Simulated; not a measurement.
# 1T-TiS₂ monolayer compressed by 2 %: density of states by element and shell

1T-TiS₂ monolayer compressed by 2 %; a = 3.344 Å in the plane. Calculated with the PBEsol functional (a plane-wave cutoff of 420 eV and 12 × 12 × 1 k-points). The curves are smoothed (Gaussian, σ = 0.15 eV). Zero is the Fermi level.

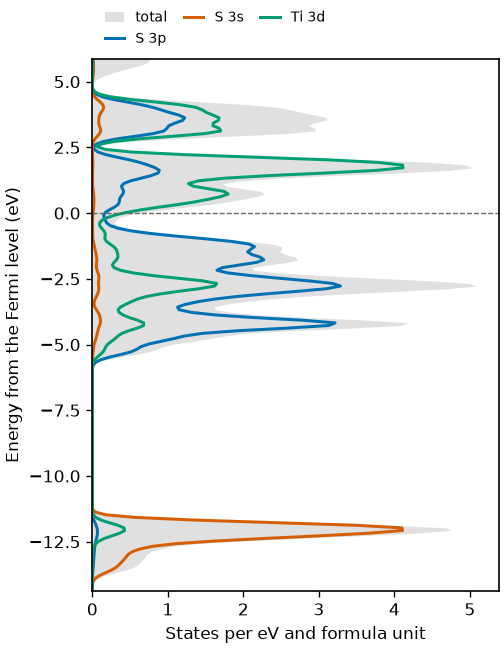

At the Fermi level the density of states is 0.57 states per eV and formula unit, mainly Ti 3d (67 %) with S 3p (28 %). From the Fermi level filled states run without a break down to −5.6 eV; the lowest 1 eV of this range is mostly S 3p (69 %) with Ti 3d (19 %). The tallest filled peak in the plot stands near −2.8 eV and is mostly S 3p (65 %) with Ti 3d (31 %).

By the usual oxidation states every shell is full or empty here, so PBEsol may have closed a gap that the real material has.

The run (SCF, states at listed k-points and DOS, PBEsol, TiS2, 3 atoms, k-mesh 12×12×1, cutoff 420 eV) took 4 s on 4 threads of Intel Xeon at 2.70GHz, shared host.
